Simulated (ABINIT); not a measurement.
# RbBr (Pm-3m): G0W0 in ABINIT against the bands in the self-energy, part 2 of 2

How does the gap of RbBr (Pm-3m) converge in the bands in the self-energy?

ABINIT 10.8.3; LDA and many-body steps on it, plane waves. Known limits of the many-body steps: not at the basis limit; no spin-orbit coupling; coarse k mesh.

So far. Step 2 (Screening, 4×4×4 mesh, 122 bands, screening to 176.9 eV): Local fields lower ε∞ by 16 %. On a Γ-centred mesh this coarse the value itself is usually too large, while a short band sum pulls it down.

## Step 5: 36 bands

Level of this step: G0W0 on LDA, plane waves, norm-conserving pseudopotentials (ABINIT).

The self-energy is evaluated for the states that the input lists, and the levels follow from it, in one-shot runs by the linearised quasiparticle equation.

File run.abi:

```
acell 3*1.0 Angstrom
rprim 
  4.126077300000 0.000000000000 0.000000000000
  0.000000000000 4.126077300000 0.000000000000
  0.000000000000 0.000000000000 4.126077300000
ntypat 2
znucl 37 35
natom 2
typat 1 2
xred 
  0.000000000000 0.000000000000 0.000000000000
  0.500000000000 0.500000000000 0.500000000000
pp_dirpath "pseudos"
pseudos "Rb.upf, Br.upf"
ecut 18
ngkpt 4 4 4
nshiftk 1
shiftk 0 0 0
kptopt 1
chksymbreak 0
istwfk *1
occopt 1
irdwfk 1
optdriver 4
nband 36
gwcalctyp 0
ecutsigx 18
symsigma 1
nkptgw 2
kptgw 
  0.5000000000 0.5000000000 0.0000000000
  0.0000000000 0.0000000000 0.0000000000
bdgw 
  6 10
  6 11
ecuteps 6.5
irdscr 1
ppmodel 1
indata_prefix "in"
outdata_prefix "out"
tmpdata_prefix "tmp"
```

The run is started by

```
$ OMP_NUM_THREADS=1 mpirun -n 4 abinit run.abi > log
```

The log of the run:

```text
.Version 10.8.3 of ABINIT. v10.8.2 released Aug 2026.

 Symmetries : space group Pm -3 m (#221); Bravais cP (primitive cubic)
[... echo of the input left out ...]
== DATASET  1 ==================================================================
-   mpi_nproc: 4, omp_nthreads: 1 (-1 if OMP is not activated)

--- !DatasetInfo
iteration_state: {dtset: 1, }
dimensions: {natom: 2, nkpt: 10, mband: 36, nsppol: 1, nspinor: 1, nspden: 1, mpw: 1750, }
cutoff_energies: {ecut:  18.0, pawecutdg:  -1.0, }
[...]
Band     E0 <VxcDFT>   SigX SigC(E0)      Z dSigC/dE  Sig(E)    E-E0       E
[...]
10   5.256  -7.801  -3.306  -2.747   0.858  -0.165  -6.301   1.500   6.756
       11   5.256  -7.801  -3.306  -2.747   0.858  -0.165  -6.301   1.500   6.756

== END DATASET(S) ==============================================================
================================================================================

 -outvars: echo values of variables after computation  --------
           etotal      0.0000000000E+00
            nband          36
             nkpt          10
          spgroup         221
 [... the other variables as echoed above ...]

 Calculation completed.
```

Elapsed: 10 s, on 4 MPI ranks of Arm Neoverse V2, shared host; peak memory 0.76 GiB.

This step gave:

```yaml
g0w0_gap_on_the_points_computed: 6.039 eV
starting_gap_on_the_mesh: 3.673 eV
k_of_the_valence_top: 0.5, 0.5, 0
k_of_the_conduction_bottom: 0, 0, 0
least_direct_g0w0_gap_on_the_computed_points: 6.22 eV
```

The gap on the mesh goes from 3.67 eV to 6.04 eV, a correction of +2.37 eV.

## Step 6: 74 bands

run.abi, as its differences from that of step 5:

```diff
@@ -24,3 +24,3 @@
 optdriver 4
-nband 36
+nband 74
 gwcalctyp 0
```

The log of the run:

```text
.Version 10.8.3 of ABINIT. v10.8.2 released Aug 2026.

 Symmetries : space group Pm -3 m (#221); Bravais cP (primitive cubic)
[... echo of the input left out ...]
== DATASET  1 ==================================================================
-   mpi_nproc: 4, omp_nthreads: 1 (-1 if OMP is not activated)

--- !DatasetInfo
iteration_state: {dtset: 1, }
dimensions: {natom: 2, nkpt: 10, mband: 74, nsppol: 1, nspinor: 1, nspden: 1, mpw: 1750, }
cutoff_energies: {ecut:  18.0, pawecutdg:  -1.0, }
[...]
Band     E0 <VxcDFT>   SigX SigC(E0)      Z dSigC/dE  Sig(E)    E-E0       E
[...]
10   5.256  -7.801  -3.306  -3.003   0.855  -0.169  -6.525   1.275   6.532
       11   5.256  -7.801  -3.306  -3.003   0.855  -0.169  -6.525   1.275   6.532

== END DATASET(S) ==============================================================
================================================================================

 -outvars: echo values of variables after computation  --------
           etotal      0.0000000000E+00
            nband          74
             nkpt          10
          spgroup         221
 [... the other variables as echoed above ...]

 Calculation completed.
```

Elapsed: 19 s, on 4 MPI ranks; peak memory 0.85 GiB; 74 s of CPU time.

Numbers from this step:

- G0W0 gap on the points computed: 6.212 eV
- starting gap on the mesh: 3.673 eV
- k of the valence top: 0.5, 0.5, 0
- k of the conduction bottom: 0, 0, 0
- least direct G0W0 gap on the computed points: 6.384 eV

Against the run before, the gap moves by +0.173 eV.

## Step 7: 122 bands

run.abi, as its differences from that of step 6:

```diff
@@ -24,3 +24,3 @@
 optdriver 4
-nband 74
+nband 122
 gwcalctyp 0
```

The log of the run:

```text
.Version 10.8.3 of ABINIT. v10.8.2 released Aug 2026.

 Symmetries : space group Pm -3 m (#221); Bravais cP (primitive cubic)
[... echo of the input left out ...]
== DATASET  1 ==================================================================
-   mpi_nproc: 4, omp_nthreads: 1 (-1 if OMP is not activated)

--- !DatasetInfo
iteration_state: {dtset: 1, }
dimensions: {natom: 2, nkpt: 10, mband: 122, nsppol: 1, nspinor: 1, nspden: 1, mpw: 1750, }
cutoff_energies: {ecut:  18.0, pawecutdg:  -1.0, }
[...]
Band     E0 <VxcDFT>   SigX SigC(E0)      Z dSigC/dE  Sig(E)    E-E0       E
[...]
10   5.256  -7.801  -3.306  -3.087   0.854  -0.170  -6.598   1.203   6.459
       11   5.256  -7.801  -3.306  -3.087   0.854  -0.170  -6.598   1.203   6.459

== END DATASET(S) ==============================================================
================================================================================

 -outvars: echo values of variables after computation  --------
           etotal      0.0000000000E+00
            nband         122
             nkpt          10
          spgroup         221
 [... the other variables as echoed above ...]

 Calculation completed.
```

Run time: 29 s. Hardware: 4 MPI ranks; peak memory 0.96 GiB; 1.9 min of CPU time.

This step gave:

```
G0W0 gap on the points computed              : 6.28 eV
starting gap on the mesh                     : 3.673 eV
k of the valence top                         : 0.5, 0.5, 0
k of the conduction bottom                   : 0, 0, 0
least direct G0W0 gap on the computed points : 6.449 eV
```

Against the run before, the gap moves by +0.068 eV.

## Step 8: Side by side

Times are wall times on 4 MPI ranks of Arm Neoverse V2, shared host, good to a factor of about two. A run's time includes the screening step that it read.

| run | mesh | bands | screening cutoff (eV) | DFT gap (eV) | gap on the mesh (eV) | direct (eV) | ε∞ used | time |
| --- | --- | --- | --- | --- | --- | --- | --- | --- |
| 16 bands | 4×4×4 | 16 | 176.9 | 3.673 | 5.824 | 6.013 | 2.87 | 40 s |
| 18 bands | 4×4×4 | 18 | 176.9 | 3.673 | 5.808 | 6.010 | 2.87 | 41 s |
| 36 bands | 4×4×4 | 36 | 176.9 | 3.673 | 6.039 | 6.220 | 2.87 | 45 s |
| 74 bands | 4×4×4 | 74 | 176.9 | 3.673 | 6.212 | 6.384 | 2.87 | 53 s |
| 122 bands | 4×4×4 | 122 | 176.9 | 3.673 | 6.280 | 6.449 | 2.87 | 64 s |

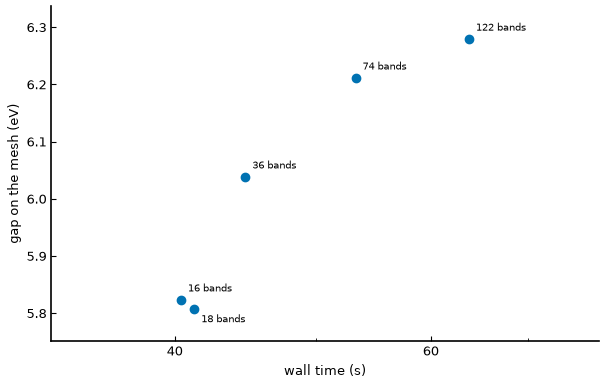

Result against wall time.

## Step 9: Results

```yaml
16_bands: 5.824 eV
18_bands: 5.808 eV
36_bands: 6.039 eV
74_bands: 6.212 eV
122_bands: 6.280 eV
known_limits: not at the basis limit; no spin-orbit coupling; coarse k mesh
```

What this shows: The setting moved: bands in the self-energy. From 16 bands to 122 bands the gap moves by +0.46 eV. The last step still moves it by +0.068 eV. Bands and screening cutoff are coupled, so a series along one setting does not show full convergence. Bands and cutoff are finite, so the gap is not at the basis limit. The miss can reach some tenths of an eV and take either sign; the mesh is an error of its own. In the G0W0 runs levels were corrected at 2 k points alone, so a gap called «on the mesh» is the least over those, and an edge elsewhere would be missed. The 4×4×4 mesh is coarse for this cell, which bears on the long-range parts of exchange and screening. The many-body steps are scalar-relativistic: spin-orbit coupling is not in them.

[Paths, hosts, dates, memory and timing lines, banners, echoed tables and standing remarks are left out of the program output.]

[Logs are printed without paths, hosts, clocks, repeated set-up lines and the standing remarks that a program may print on its own settings, such as how far it seeks lower states.]

[Runs of the session that timed out or met a known fault of the program may be left out.]

[Hosts, paths, dates, database ids (printed as entryN), source tags and the programs' standing remarks are cut or masked in the printed files.]

[G0W0 gaps are taken among the corrected bands and points alone; a level outside them can change the order at an edge.]

[Where the unnamed code stands beside ABINIT at settings called matched, ABINIT's density can come from a denser mesh and the files from another edition; pairs whose starting gaps differed by over 0.03 eV were left out, so agreement reads better than it is.]
